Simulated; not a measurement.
**Sr2CdPt2: densities and their changes**

Space group Immm.

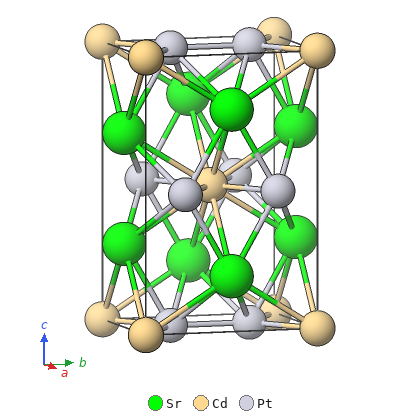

The conventional cell.

```
CELL_PARAMETERS angstrom
4.55960 0.00000 0.00000
0.00000 5.93510 0.00000
0.00000 0.00000 9.18740
ATOMIC_POSITIONS crystal
Sr 0.50000 0.00000 0.69995
Sr 0.00000 0.50000 0.19995
Sr 0.50000 0.00000 0.30005
Sr 0.00000 0.50000 0.80005
Cd 0.50000 0.50000 0.50000
Cd 0.00000 0.00000 0.00000
Pt 0.50000 0.73034 0.00000
Pt 0.00000 0.23034 0.50000
Pt 0.50000 0.26966 0.00000
Pt 0.00000 0.76966 0.50000
```

These are results of an electronic-structure code, DFT PBE, scalar-relativistic, plane waves, PAW, not measurements.

Core electrons are frozen (PAW), so the maps are meaningful between the atoms, not at the nuclei.

### 1. Bonding charge

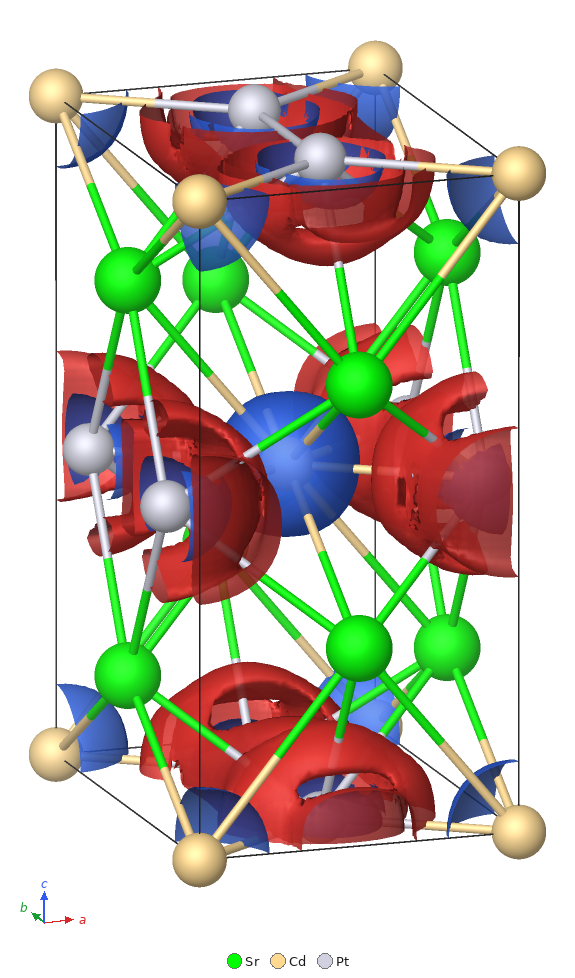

Bonding charge density, ρ(crystal) − Σ ρ(neutral atoms): red surfaces at +0.03 and blue ones at −0.03 e/Å³, in the conventional cell seen slightly off an axis (the regions close to the nuclei are left out). Cores are masked to 1.0 Å (Sr), 0.9 Å (Cd) and 0.9 Å (Pt).

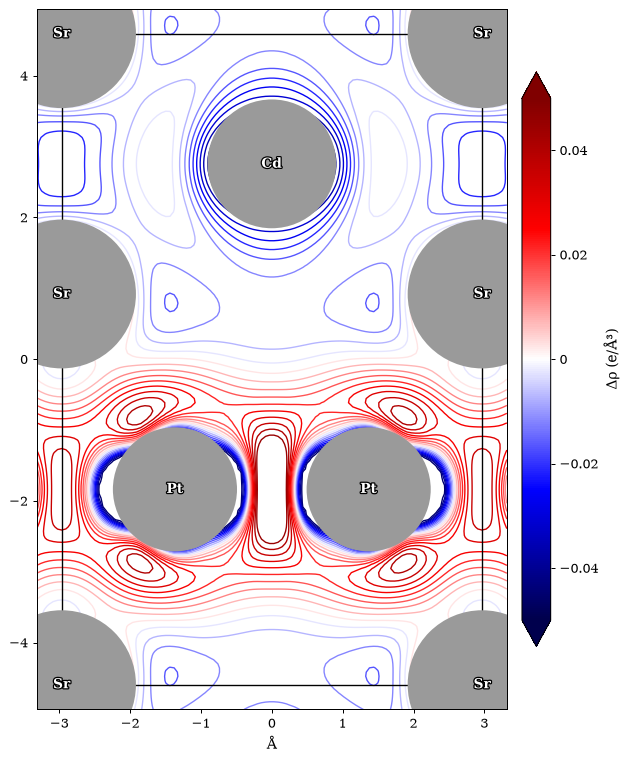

Also shown: a map on the (100) plane of the conventional cell, with grey discs over the atomic cores.

Read the map: where is density gained and where lost?

Answer. Pt–Pt (2.73 Å): Δρ is +0.08 e/Å³ at the midpoint.
- Cd–Pt (2.79 Å): Δρ is +0.04 e/Å³ at the midpoint (this contact isn't in the plane drawn).
- Pt–Sr (3.19 Å): Δρ is +0.02 e/Å³ at the midpoint.
- Cd–Sr (3.49 Å): Δρ is about zero at the midpoint.
- Over the whole cell, outside the masked cores, the largest gain, 0.08 e/Å³, lies 1.4 Å from a platinum nucleus, and the largest loss lies at the edge of the masked core of Pt.
- The rearranged charge, half the integral of |Δρ|, is about 0.23 e an atom.
- Bader charges: Sr +1.28, Cd −0.06 and Pt −1.25 e. Among metals such charges hang on how the charge between the atoms is shared out.

### 2. One group of states

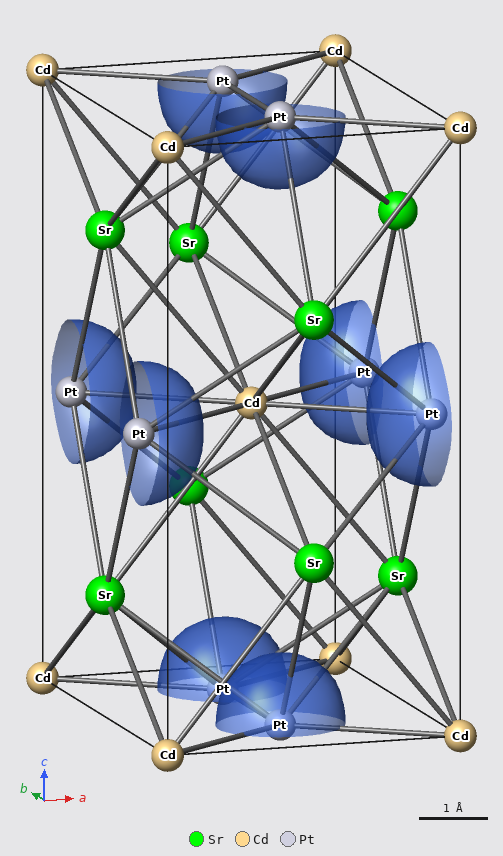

Density of the Kohn–Sham states from −4.5 to −2.3 eV about the Fermi level (the middle third of the occupied valence band), scaled to one electron a cell: blue surface at 0.03 1/Å³, in the conventional cell seen slightly off an axis.

What is the character of these states?

Answer. Projected on a minimal set of atomic orbitals (Löwdin), they are Pt 5d (85 %) and Pt 6s (10 %). In space (atomic cells sized by Bader volumes) the density divides as Pt about 85 %, Sr about 10 % and Cd little.

### 3. Taking out a sublattice

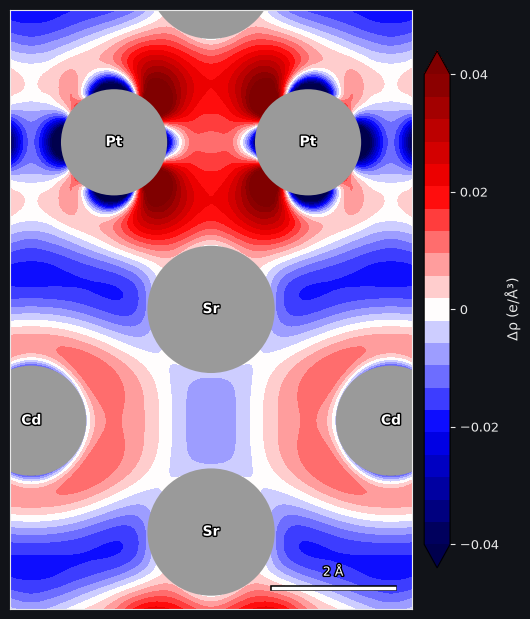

*Density of the crystal less the densities of its Sr sublattice and of the rest (Cd and Pt), each computed alone with the atoms in place (the rest without spin, the Sr sublattice without): a map on the (100) plane of the conventional cell, with grey discs over the atomic cores. Cores are masked to 1.0 Å (Sr), 0.9 Å (Cd) and 0.9 Å (Pt).*

How does charge move when the Sr sublattice is put in?

Answer. Over the whole cell, outside the masked cores, the largest gain lies at the edge of the masked core of Pt, and the largest loss lies at the edge of the masked core of Pt.
- About 0.4 e is rearranged for each Sr atom.
- By Bader's partition Sr carries +1.28 e, so it gives electrons to the rest. Among metals such charges hang on how the charge between the atoms is shared out.

How much energy binds the Sr sublattice to the rest, with both frozen?

Answer. E(crystal) − E(Sr sublattice) − E(rest) is −4.4 eV for each Sr atom (negative: bound). The references are the frozen sublattices, not the elements, so this isn't a formation energy. A moment in a sublattice run without spin would make it less negative.

### 4. Change of volume

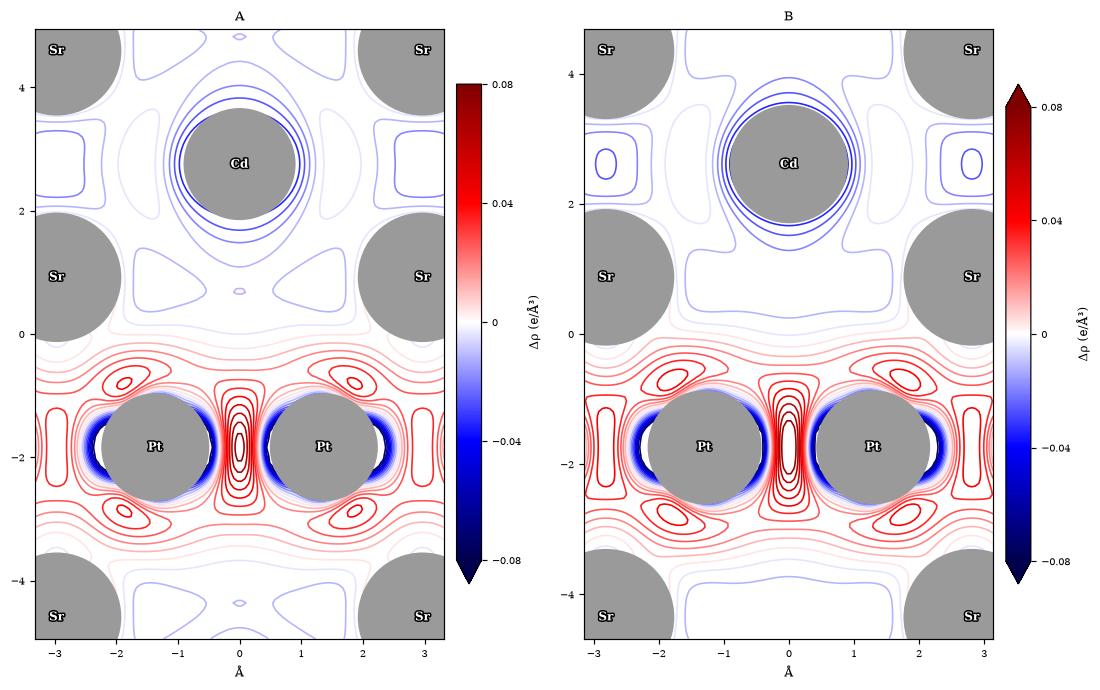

Sr2CdPt2: deformation density on the (100) plane of the conventional cell at two volumes, with the same fractional coordinates and one colour scale. Grey discs cover the cores.

Which panel is the larger cell, by how much, and what changes?

Answer. A is the larger cell: B has 85 % of the volume of A.
- From A to B, Pt–Pt goes from 2.73 to 2.59 Å, and Δρ at its midpoint from +0.08 to +0.09 e/Å³.
- From A to B, Pt–Sr goes from 3.19 to 3.02 Å, and Δρ at its midpoint from +0.02 to +0.03 e/Å³.
- The pressure is 2 GPa in A and 19 GPa in B.
- The rearranged charge is 0.23 e an atom in A and 0.23 e in B.

### 5. Moving an atom

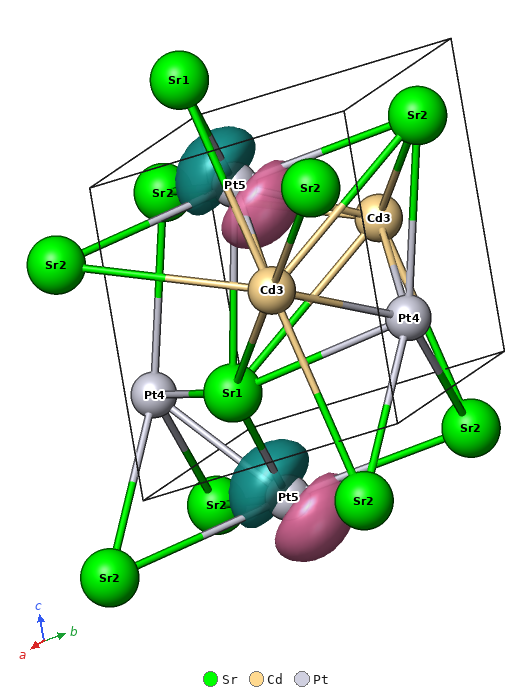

Sr2CdPt2: one atom of the 5-atom cell (and its periodic copies) was moved a little. Density after less density before, teal at +0.6 and pink at −0.6 e/Å³, seen slightly off an axis; cell a = 4.56 Å, b = 5.93 Å, c = 5.93 Å, α = 60.11°, β = 67.37°, γ = 67.37°. The lobes lie largely inside the PAW sphere, where the density is a smoothed one.

Which atom moved, and which way?

Answer. Pt5 moved towards the teal lobe, up and to the left in the picture. In the run the shift was 0.15 Å along [0 −1 1] in the axes of the cell drawn.

What restoring force does the calculation give for this move?

Answer. The force on it changes by 1.06 eV/Å along the move, against it: a stiffness of about 7 eV/Å² for this sublattice shift.

### 6. Putting it together

The two pressures give a mean stiffness −ΔP/Δln V of about 105 GPa over this range, with the atoms held at their fractional positions.

Run times: 30 s (base cell), 20 s (state densities), 18 s (the rest), 8.7 s (sublattice Sr), 28 s (scaled cell) and 41 s (moved atom), on 2 threads of Arm Neoverse V2 (shared host).
